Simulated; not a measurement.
**CH5B4 (charge −1): single-point calculation**

CH5B4, charge −1, computed with RHF-CCSD(T), frozen core/def2-SVPD.

The geometry comes from this level: B3LYP-D4/def2-SVPD.

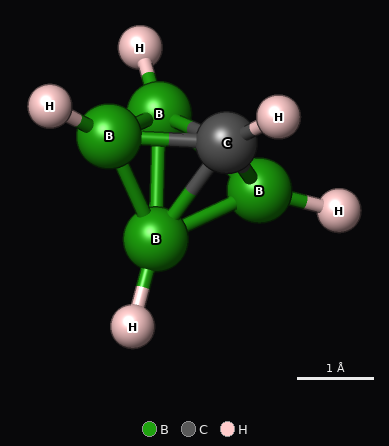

The input geometry (ball-and-stick view, seen at a tilt). Bond lengths as drawn: B–B 1.67 to 1.82 Å, B–C 1.56 to 1.71 Å, B–H 1.20 Å and C–H 1.09 Å.

## Results in brief

| quantity | value |
| --- | --- |
| outcome | converged |
| total energy | −3808.2245 eV |
| mean-field energy | −3791.6236 eV |
| CCSD correlation | −15.7917 eV |
| (T) correction | −0.8092 eV |
| T1 diagnostic | 0.013 |
| SCF solution under orbital rotations | stable |
| HOMO | −2.76 eV |
| LUMO | 5.70 eV |
| hardware | 2 threads of Intel Xeon @ 2.50GHz, 15 GiB of memory available, shared host |
| wall time | 14 s (CPU time 27 s) |
| peak memory | 1 GiB |

## The input
```yaml
crystal:
  periodic: [false, false, false]
  atoms:
    - {symbol: B, position_ang: [0.649572, -0.848073, -0.155436]}
    - {symbol: B, position_ang: [0.772115, 0.713987, -0.729538]}
    - {symbol: B, position_ang: [-0.776383, -0.736061, 0.703116]}
    - {symbol: B, position_ang: [-0.786072, 0.116674, -0.730646]}
    - {symbol: C, position_ang: [0.102587, 0.550406, 0.667134]}
    - {symbol: H, position_ang: [0.230498, 1.241392, 1.506856]}
    - {symbol: H, position_ang: [1.479583, -1.719211, -0.142109]}
    - {symbol: H, position_ang: [1.511638, 1.518593, -1.225742]}
    - {symbol: H, position_ang: [-1.464958, -1.267767, 1.529988]}
    - {symbol: H, position_ang: [-1.718571, 0.430061, -1.423612]}
basis:
  gaussian: {orbitals: def2-SVPD, initial_orbitals: start.molden}
total_charge: -1
correlation: {method: ccsd_t}
scf: {omitted_lower_state_checks: [starts]}
output: {orbitals: {seedname: orbitals}}
```

Launch command:
```bash
dft run in.yaml --threads 2 --pin off --events-out ev --progress --plain --max-ram 4352MiB
```

## Output
```
Functional definition: HF
  name "HF"
  cite "Fock, Z. Phys. 61, 126 (1930) doi:10.1007/BF01340294"
  parent pbe
  exchange = exact_x
  correlation = 0
these checks for a lower state are left out or cut short: starts
1393 factors; integrals over basis functions are off by at most 8.6e-4 eV
mean field evaluation 1: about -3791.1054 eV, gradient 1.7e1 eV
mean field evaluation 2: about -3791.6213 eV, gradient 4.3e-1 eV
mean field evaluation 4: about -3791.6236 eV, gradient 2.6e-2 eV
mean field evaluation 8: about -3791.6236 eV, gradient 1.6e-6 eV
mean field -3791.62357746 eV, -139.3395964169 hartree, gradient 1.6e-6 eV, S^2 0.000000; 0 other end points of the search recorded, 0 dependent functions left out
5 core orbitals not correlated: weight in the atoms' cores, before any rotation towards them, 1.000 or more for the frozen orbitals, at most 0.000 for the correlated occupied ones
reference -3791.62357746 eV, -139.3395964169 hartree; 11, 11 occupied and 124, 124 virtual orbitals, 1393 factors
second order -14.93537252 eV of doubles, -0.00000000 eV of singles
cycle   1  -15.25422273 eV  change   -3.2e-1 eV  update   1.0e-1
cycle   2  -15.72249900 eV  change   -4.7e-1 eV  update   2.8e-2
cycle   3  -15.79791861 eV  change   -7.5e-2 eV  update   1.3e-2
cycle   4  -15.79209246 eV  change    5.8e-3 eV  update   3.9e-3
cycle   5  -15.79216532 eV  change   -7.3e-5 eV  update   1.7e-3
cycle   6  -15.79200817 eV  change    1.6e-4 eV  update   5.2e-4
cycle   7  -15.79170256 eV  change    3.1e-4 eV  update   1.5e-4
cycle   8  -15.79173159 eV  change   -2.9e-5 eV  update   4.8e-5
cycle   9  -15.79174253 eV  change   -1.1e-5 eV  update   1.5e-5
perturbative correction -0.80915864 eV, -0.0297360317 hartree
Total energy: -3808.22447863 eV, -139.9496682825 hartree
Checks for a lower state left out: starts
```

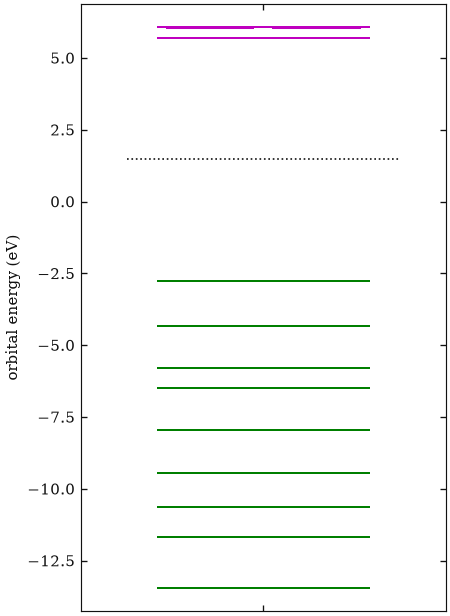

Orbital energies near the frontier; the dotted line parts filled from empty levels, and levels within 0.02 eV of each other stand side by side. Highest filled −2.76 eV, lowest empty 5.70 eV, 8.46 eV apart.
